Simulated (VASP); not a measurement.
# Lattice of Cu2O (Cuprite) across functionals and dispersion corrections

Which functional gives the lattice of Cu2O (Cuprite) as experiment finds it, and is a dearer one worth its cost? The levels: LDA, PBEsol, PBE, r2SCAN, PBE + D3(BJ), r2SCAN + rVV10, PBE + TS and optB86b-vdW. The start is a cell from a database of measured crystal structures.

Main program and level: VASP 6.6.1; LDA; plane waves and PAW (Cu, O), in the first sound run; inputs show where later runs differ.

**Measured values to reproduce.**

For Cu2O, cuprite, simple cubic (powder, 293 K), “Phonons, Nature of Bonding and Their Relation to Anomalous Thermal Expansion Behavior of M2O (M=Au, Ag, Cu)” (2013, arxiv:1311.4701) quotes earlier work: lattice constant a (cubic lattice parameter) 4.268 Å [room-temperature value, includes thermal expansion effects].

Most raw output is cut from this account.

The database entry behind the starting cell differs from later determinations by our own check (0.1 to 0.3 % short, probably kX units), so it need not match the best structure at ambient conditions.

### Step 1. The structure

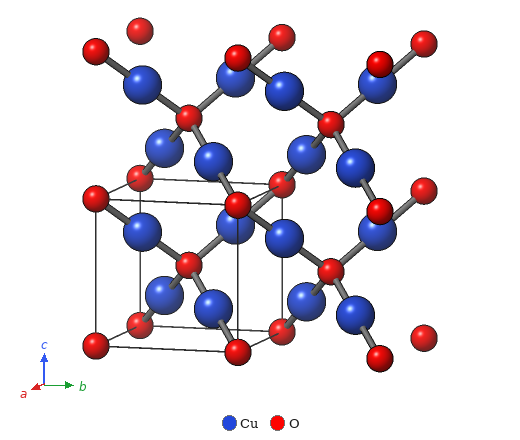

Start, viewed slightly off an axis; copper blue, oxygen red. 1×2×2 cells are drawn. Bonds to atoms that aren't drawn are left out. Some periodic images of atoms are drawn too.

As a file:

```cif
data_structure
_symmetry_space_group_name_H-M 'Pn-3m:1'
_symmetry_Int_Tables_number 224
_cell_length_a 4.2600
_cell_length_b 4.2600
_cell_length_c 4.2600
_cell_angle_alpha 90.000
_cell_angle_beta 90.000
_cell_angle_gamma 90.000
_cell_volume 77.31
loop_
_atom_site_label
_atom_site_type_symbol
_atom_site_symmetry_multiplicity
_atom_site_Wyckoff_symbol
_atom_site_fract_x
_atom_site_fract_y
_atom_site_fract_z
_atom_site_occupancy
Cu1 Cu 4 b 0.25000 0.25000 0.25000 1
O1 O 2 a 0.00000 0.00000 0.00000 1
```

### Step 2. Relaxation with LDA

Properties are meant for the cell that this level of theory prefers, so cell and atoms are relaxed first (ISIF = 3) until forces and stress are small; EDIFFG sets the threshold. LDA, the lowest rung, knows the local density alone.

The input, INCAR:

```
SYSTEM = Cu2O
PREC = Accurate
ENCUT = 560
EDIFF = 1E-06
NELM = 100
ISMEAR = -1
SIGMA = 0.05
LREAL = .FALSE.
ALGO = Normal
GGA = CA
NBANDS = 34
LASPH = .TRUE.
LORBIT = 11
LWAVE = .FALSE.
LCHARG = .FALSE.
KPAR = 4
IBRION = 2
NSW = 60
ISIF = 3
EDIFFG = -0.01
```

The input, POSCAR:

```
Cu2O
1.0
    4.2600000000      0.0000000000      0.0000000000
    0.0000000000      4.2600000000      0.0000000000
    0.0000000000      0.0000000000      4.2600000000
Cu O
4 2
Direct
    0.2500000000      0.2500000000      0.2500000000
    0.2500000000      0.7500000000      0.7500000000
    0.7500000000      0.7500000000      0.2500000000
    0.7500000000      0.2500000000      0.7500000000
    0.0000000000      0.0000000000      0.0000000000
    0.5000000000      0.5000000000      0.5000000000
```

The input, KPOINTS:

```
Automatic mesh
0
Gamma
5 5 5
0 0 0
```

PAW data sets: Cu and O (PBE family, release 64).

On the command line:

```bash
> mpirun -np 4 vasp_std
```

Wall time 11 s (4 MPI ranks of Intel Xeon 6975P-C (Granite Rapids), shared host); peak memory 0.7 GiB.

This run has no spin polarisation, although Cu can carry a moment. The gap is read on the k-mesh alone, so it is an upper bound where the band edges lie off the mesh. The PAW data sets were made with PBE, though LDA sets exist; this is a small mismatch. The run keeps the 48 symmetry operations of its start, so it cannot find a distortion of lower symmetry.

Relaxation path:

```
step  energy less that of the first step (eV)  largest force (eV/Å)  pressure (GPa)  volume (Å³)
   1                                   0.0000                0.0000           -7.14        77.31
   2                                  -0.0691                0.0000            4.46        71.06
   3                                  -0.0972                0.0000           -0.07        73.15
```

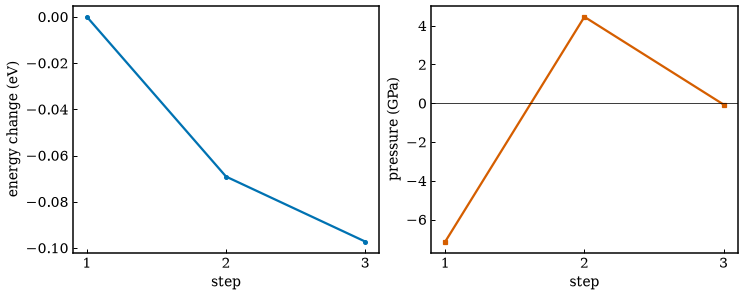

Energy and pressure along the relaxation.

```
conventional cell, symmetrised  before  after  change
                         a (Å)   4.260  4.182  -1.8 %
                         b (Å)   4.260  4.182  -1.8 %
                         c (Å)   4.260  4.182  -1.8 %
              volume (Å³/atom)   12.88  12.19  -5.4 %
```

The relaxed structure:

```xyz
6
Lattice="4.1822 0.0000 0.0000 0.0000 4.1822 0.0000 0.0000 0.0000 4.1822" Properties=species:S:1:pos:R:3 pbc="T T T"
Cu    1.0455    1.0455    1.0455
Cu    1.0455    3.1366    3.1366
Cu    3.1366    3.1366    1.0455
Cu    3.1366    1.0455    3.1366
O     0.0000    0.0000    0.0000
O     2.0911    2.0911    2.0911
```

A gap read on the k-mesh alone can miss the band edges.

Numbers from this step:

```
electrons                       : 56
bands                           : 34
irreducible k-points            : 10
symmetry operations             : 48
free energy (TOTEN)             : -32.72 eV
Fermi energy                    : 5.353 eV
pressure                        : -0.06618 GPa
metallic                        : no
valence top at k                : 0, 0, 0
conduction bottom at k          : 0, 0, 0
least direct gap at k           : 0, 0, 0
SCF cycles over all ionic steps : 36
gap on the k-mesh               : 0.6851 eV
least direct gap on the k-mesh  : 0.6851 eV
```

It ends with forces that vanish by symmetry and a pressure of -0.07 GPa. The volume lies -5.4 % from that of the database's start, which holds the thermal and zero-point expansion of its experiment. LDA is known to overbind. The conventional cell has a = 4.182 Å.

### Step 3. Relaxation with PBEsol

This step: PBEsol; plane waves and PAW (Cu, O) (VASP 6.6.1).

PBEsol restores the gradient expansion of exchange and is tuned for the cells of solids.

INCAR: that of step 2 with these lines changed.

```diff
@@ -9,3 +9,3 @@
 ALGO = Normal
-GGA = CA
+GGA = PS
 NBANDS = 34
```

POSCAR is that of step 2.

KPOINTS is that of step 2.

On the command line:

```bash
> mpirun -np 4 vasp_std
```

Run time: 14 s. Hardware: 4 MPI ranks; peak memory 0.84 GiB.

The PAW data sets were made with PBE, which is usual practice but a small mismatch for other functionals.

The steps of the relaxation:

```
step  energy less that of the first step (eV)  largest force (eV/Å)  pressure (GPa)  volume (Å³)
   1                                   0.0000                0.0000           -2.42        77.31
   2                                  -0.0088                0.0000            1.13        75.15
   3                                  -0.0113                0.0000            0.04        75.83
```

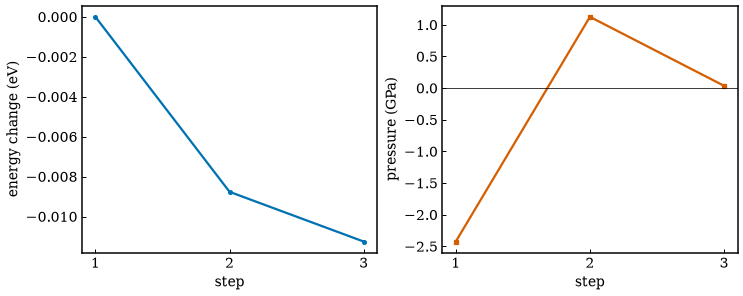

Energy and pressure along the relaxation.

```
conventional cell, symmetrised  before  after  change
                         a (Å)   4.260  4.233  -0.6 %
                         b (Å)   4.260  4.233  -0.6 %
                         c (Å)   4.260  4.233  -0.6 %
              volume (Å³/atom)   12.88  12.64  -1.9 %
```

Final coordinates:

```xyz
6
Lattice="4.2327 0.0000 0.0000 0.0000 4.2327 0.0000 0.0000 0.0000 4.2327" Properties=species:S:1:pos:R:3 pbc="T T T"
Cu    1.0582    1.0582    1.0582
Cu    1.0582    3.1745    3.1745
Cu    3.1745    3.1745    1.0582
Cu    3.1745    1.0582    3.1745
O     0.0000    0.0000    0.0000
O     2.1164    2.1164    2.1164
```

This step gave:

```yaml
free_energy_toten: -29.97 eV
energy_at_zero_smearing: -29.97 eV
fermi_energy: 5.141 eV
pressure: 0.03606 GPa
scf_cycles_over_all_ionic_steps: 33
gap_on_the_k_mesh: 0.5490 eV
least_direct_gap_on_the_k_mesh: 0.5490 eV
```

It ends at 12.64 Å³/atom, -1.9 % from the start, with 0.04 GPa left. The conventional cell has a = 4.233 Å.

### Step 4. Relaxation with PBE

This step: PBE; plane waves and PAW (Cu, O) (VASP 6.6.1).

PBE, the usual starting point, adds the gradient of the density.

INCAR: that of step 3 with these lines changed.

```diff
@@ -9,3 +9,3 @@
 ALGO = Normal
-GGA = PS
+GGA = PE
 NBANDS = 34
```

POSCAR is that of step 3.

KPOINTS is that of step 3.

On the command line:

```bash
> mpirun -np 4 vasp_std
```

The job ended after 14 s (4 MPI ranks; peak memory 0.84 GiB; 56 s of CPU time).

Step by step:

```
step  energy less that of the first step (eV)  largest force (eV/Å)  pressure (GPa)  volume (Å³)
   1                                   0.0000                0.0000            4.05        77.31
   2                                  -0.0290                0.0000           -1.36        81.01
   3                                  -0.0333                0.0000            0.03        80.00
```

```
conventional cell, symmetrised  before  after  change
                         a (Å)   4.260  4.309  +1.1 %
                         b (Å)   4.260  4.309  +1.1 %
                         c (Å)   4.260  4.309  +1.1 %
              volume (Å³/atom)   12.88  13.33  +3.5 %
```

Final coordinates:

```xyz
6
Lattice="4.3089 0.0000 0.0000 0.0000 4.3089 0.0000 0.0000 0.0000 4.3089" Properties=species:S:1:pos:R:3 pbc="T T T"
Cu    1.0772    1.0772    1.0772
Cu    1.0772    3.2317    3.2317
Cu    3.2317    3.2317    1.0772
Cu    3.2317    1.0772    3.2317
O     0.0000    0.0000    0.0000
O     2.1545    2.1545    2.1545
```

It ends at 13.33 Å³/atom, +3.5 % from the start, with 0.03 GPa left. The conventional cell has a = 4.309 Å.

### Step 5. Relaxation with r2SCAN

This step: r2SCAN; plane waves and PAW (Cu, O) (VASP 6.6.1).

r2SCAN adds the kinetic-energy density, costs more than a GGA and is run with LASPH.

INCAR: that of step 4 with these lines changed.

```diff
@@ -9,5 +9,5 @@
 ALGO = Normal
-GGA = PE
+METAGGA = R2SCAN
+LASPH = .TRUE.
 NBANDS = 34
-LASPH = .TRUE.
 LORBIT = 11
```

POSCAR is that of step 4.

KPOINTS is that of step 4.

On the command line:

```bash
> mpirun -np 4 vasp_std
```

Run time: 29 s. Hardware: 4 MPI ranks; peak memory 0.89 GiB.

Little changed from the start: no atom moved by 0.005 Å and no cell edge by 0.1 %.

It ends at 12.86 Å³/atom, -0.2 % from the start, with -0.02 GPa left. The conventional cell has a = 4.257 Å.

### Step 6. Relaxation with PBE + D3(BJ)

This step: PBE with D3(BJ); plane waves and PAW (Cu, O) (VASP 6.6.1).

A dispersion term adds the long-range attraction that semilocal functionals lack. D3 with Becke-Johnson damping keeps a finite attraction at short range.

INCAR: that of step 5 with these lines changed.

```diff
@@ -9,5 +9,6 @@
 ALGO = Normal
-METAGGA = R2SCAN
+GGA = PE
+IVDW = 12
+NBANDS = 34
 LASPH = .TRUE.
-NBANDS = 34
 LORBIT = 11
```

POSCAR is that of step 5.

KPOINTS is that of step 5.

On the command line:

```bash
> mpirun -np 4 vasp_std
```

Elapsed: 6.2 s, on 4 MPI ranks; peak memory 0.85 GiB; 22 s of CPU time.

It ends at 12.88 Å³/atom, under 0.05 % from the start, with 0.12 GPa left. The conventional cell has a = 4.260 Å. Against plain PBE, the dispersion term moves a by -1.1 %.

### Step 7. Relaxation with r2SCAN + rVV10

This step: r2SCAN with rVV10; plane waves and PAW (Cu, O) (VASP 6.6.1).

LUSE_VDW switches on a nonlocal correlation term for dispersion.

INCAR: that of step 6 with these lines changed.

```diff
@@ -9,6 +9,9 @@
 ALGO = Normal
-GGA = PE
-IVDW = 12
+METAGGA = R2SCAN
+LUSE_VDW = .TRUE.
+IVDW_NL = 2
+BPARAM = 11.95
+CPARAM = 0.0093
+LASPH = .TRUE.
 NBANDS = 34
-LASPH = .TRUE.
 LORBIT = 11
```

POSCAR is that of step 6.

KPOINTS is that of step 6.

On the command line:

```bash
> mpirun -np 4 vasp_std
```

The job ended after 2.2 min (4 MPI ranks; peak memory 1.6 GiB; 8.9 min of CPU time).

It ends at 12.73 Å³/atom, -1.2 % from the start, with -0.02 GPa left. The conventional cell has a = 4.242 Å. Against plain r2SCAN, the dispersion term moves a by -0.3 %.

### Step 8. Relaxation with PBE + TS

This step: PBE with TS; plane waves and PAW (Cu, O) (VASP 6.6.1).

The Tkatchenko-Scheffler scheme scales free-atom polarisabilities by Hirshfeld volumes.

INCAR: that of step 7 with these lines changed.

```diff
@@ -9,9 +9,6 @@
 ALGO = Normal
-METAGGA = R2SCAN
-LUSE_VDW = .TRUE.
-IVDW_NL = 2
-BPARAM = 11.95
-CPARAM = 0.0093
+GGA = PE
+IVDW = 20
+NBANDS = 34
 LASPH = .TRUE.
-NBANDS = 34
 LORBIT = 11
```

POSCAR is that of step 7.

KPOINTS is that of step 7.

On the command line:

```bash
> mpirun -np 4 vasp_std
```

Run time: 15 s. Hardware: 4 MPI ranks; peak memory 0.87 GiB.

It ends at 12.94 Å³/atom, +0.4 % from the start, with -0.06 GPa left. The conventional cell has a = 4.266 Å. Against plain PBE, the dispersion term moves a by -1.0 %.

### Step 9. Relaxation with optB86b-vdW

This step: optB86b-vdW; plane waves and PAW (Cu, O) (VASP 6.6.1).

optB86b-vdW pairs nonlocal correlation with a less repulsive exchange of B86b form.

INCAR: that of step 8 with these lines changed.

```diff
@@ -9,6 +9,9 @@
 ALGO = Normal
-GGA = PE
-IVDW = 20
+GGA = MK
+AGGAC = 0
+LUSE_VDW = .TRUE.
+PARAM1 = 0.1234
+PARAM2 = 1
+LASPH = .TRUE.
 NBANDS = 34
-LASPH = .TRUE.
 LORBIT = 11
```

POSCAR is that of step 8.

KPOINTS is that of step 8.

On the command line:

```bash
> mpirun -np 4 vasp_std
```

Run time: 1.7 min. Hardware: 4 MPI ranks; peak memory 1.9 GiB.

It ends at 13.00 Å³/atom, +0.9 % from the start, with -0.03 GPa left. The conventional cell has a = 4.273 Å.

### Step 10. The cells as a table

This step: relaxed cells at several levels; plane waves and PAW (VASP 6.6.1).

No new run; the numbers come from the runs before.

Lengths are those of the conventional cell; cost is the wall time of each run, as given at its step, times its ranks, without the set-up around it. Results by level, by row:

```
         level  volume (Å³/atom)  change from the start (%)  a (Å)  cost (core minutes)
           LDA             12.19                       -5.4  4.182                0.733
        PBEsol             12.64                       -1.9  4.233                0.907
           PBE             13.33                        3.5  4.309                 0.96
        r2SCAN             12.86                       -0.2  4.257                 1.93
  PBE + D3(BJ)             12.88                          0   4.26                0.413
r2SCAN + rVV10             12.73                       -1.2  4.242                    9
      PBE + TS             12.94                        0.4  4.266                0.973
   optB86b-vdW                13                        0.9  4.273                 6.87
```

### Step 11. Results

```json
{
  "volume, LDA": "12.19 Å³/atom",
  "volume, PBEsol": "12.64 Å³/atom",
  "volume, PBE": "13.33 Å³/atom",
  "volume, r2SCAN": "12.86 Å³/atom",
  "volume, PBE + D3(BJ)": "12.88 Å³/atom",
  "volume, r2SCAN + rVV10": "12.73 Å³/atom",
  "volume, PBE + TS": "12.94 Å³/atom",
  "volume, optB86b-vdW": "13.00 Å³/atom"
}
```

**Reading.** For Cu2O (Cuprite) the levels give volumes between 12.19 Å³/atom (LDA) and 13.33 Å³/atom (PBE), a spread of 9.4 %, while the cost of the finished runs spans a factor of 22. Within 1 % of experiment on every length: PBEsol, PBE, r2SCAN, PBE + D3(BJ), r2SCAN + rVV10, PBE + TS and optB86b-vdW. The nearest, PBE + TS, took 2.4 times the core time of PBE + D3(BJ) and lowers the largest miss from 0.19 to 0.04 %. Thermal and zero-point expansion, often some tenths of a per cent in length, bear on this order: with the measured lengths lowered by an assumed 0.4 % the nearest becomes r2SCAN. The costs hold the number of ionic steps as well as the price of the functional. The closing table has room for seven levels; optB86b-vdW stands in the table of levels alone. Adding D3(BJ) to PBE changes the volume by -3.4 % (a by -1.1 %). Adding rVV10 to r2SCAN changes the volume by -1.0 % (a by -0.3 %). Adding TS to PBE changes the volume by -3.0 % (a by -1.0 %). Within 0.02 Å all end in space group Pn-3m; the runs can't lower the symmetry of the start. Magnetism was not tested. Each is a single relaxation on the plane waves of the start cell, so larger changes of volume carry a basis-set error that was not tested here.

Computed beside measured:

| quantity | measured | LDA | PBEsol | PBE | r2SCAN | PBE + D3(BJ) | r2SCAN + rVV10 | PBE + TS |
| --- | --- | --- | --- | --- | --- | --- | --- | --- |
| lattice constant a (Å) | 4.268 | 4.182 (-2.0 %) | 4.233 (-0.8 %) | 4.309 (+1.0 %) | 4.257 (-0.3 %) | 4.260 (-0.2 %) | 4.242 (-0.6 %) | 4.266 (-0.0 %) |

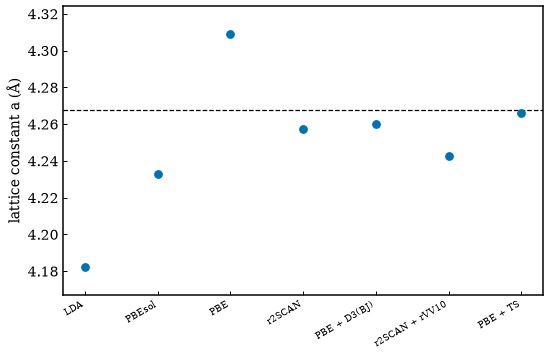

The lattice constant a by level; the dashed line is the measured value.

Measured values from arxiv:1311.4701 (2013).

Verdict: For the lattice constant a, of the levels listed nearest comes PBE + TS (-0.0 %, good agreement) and farthest LDA (-2.0 %, a clear miss). The grades are ours: good and fair within 0.7 and 1.5 % for the lattice constant a. Zero-point motion and thermal expansion (measured at up to 293 K) are not in the computed lattice constants.

[Lines on the potential files, build, host, timing and source positions are cut from VASP's logs without a mark.]

[Logs are printed without paths, hosts, clocks, repeated set-up lines and the standing remarks that a program may print on its own settings, such as how far it seeks lower states.]

[Hosts, paths, dates, database ids (printed as entryN), source tags and the programs' standing remarks are cut or masked in the printed files.]

[A measured line is paired with the nearest computed mode of its activity, which favours agreement.]

[In band tables of VASP the shares of atoms and orbitals are scaled to a sum of 1 inside the atoms' spheres.]
